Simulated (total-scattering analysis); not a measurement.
# Heating rock-salt LiF: energy and volume

512 atoms of rock-salt LiF were heated step by step at zero pressure. The method: classical molecular dynamics, Lennard-Jones and Coulomb ion parameters for SPC/E (Joung and Cheatham, J. Phys. Chem. B 112, 9020 (2008)), full charges. Each point is an average over 5.2 ps; the energy holds the mean potential energy and 3/2 kT of motion. The run at 1550 K is left out, neither a sound crystal nor a full liquid.

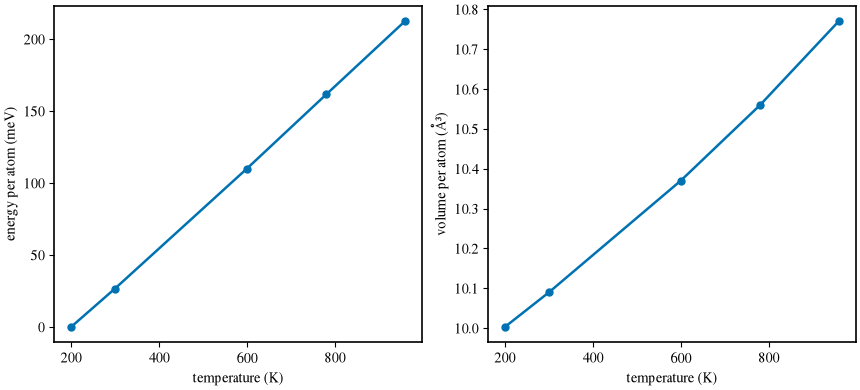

In the crystal the energy rises in a nearly straight line. Up to 600 K its slope is 3.20 k per atom (k is Boltzmann's constant). Classical mechanics gives 3 k for atoms on harmonic springs, half in motion and half in the springs: the rule of Dulong and Petit. The small difference comes from forces that aren't quite harmonic. Quantum effects, which this run leaves out, would lower it at low temperature. The volume per atom grows with it. A straight line up to 600 K means a linear expansion coefficient of 30 × 10⁻⁶ per K (a third of the relative slope of the volume). That is this potential's value, not a measured one. None of the runs shown melted in its few picoseconds. A small perfect crystal without a surface can be heated well beyond its melting point before it melts.

| T (K) | state | energy from the first point (meV/atom) | volume (Å³/atom) |
| --- | --- | --- | --- |
| 200 | crystal | 0.0 | 10.003 |
| 300 | crystal | 26.7 | 10.090 |
| 600 | crystal | 110.1 | 10.370 |
| 780 | crystal | 161.6 | 10.560 |
| 960 | crystal | 212.7 | 10.771 |

Values given without a source come from calculations.

Run time: 2.4 min on 1 thread of Arm Neoverse V1, shared host (LAMMPS, dynamics of 58248 steps in all, LiF, 512 atoms).
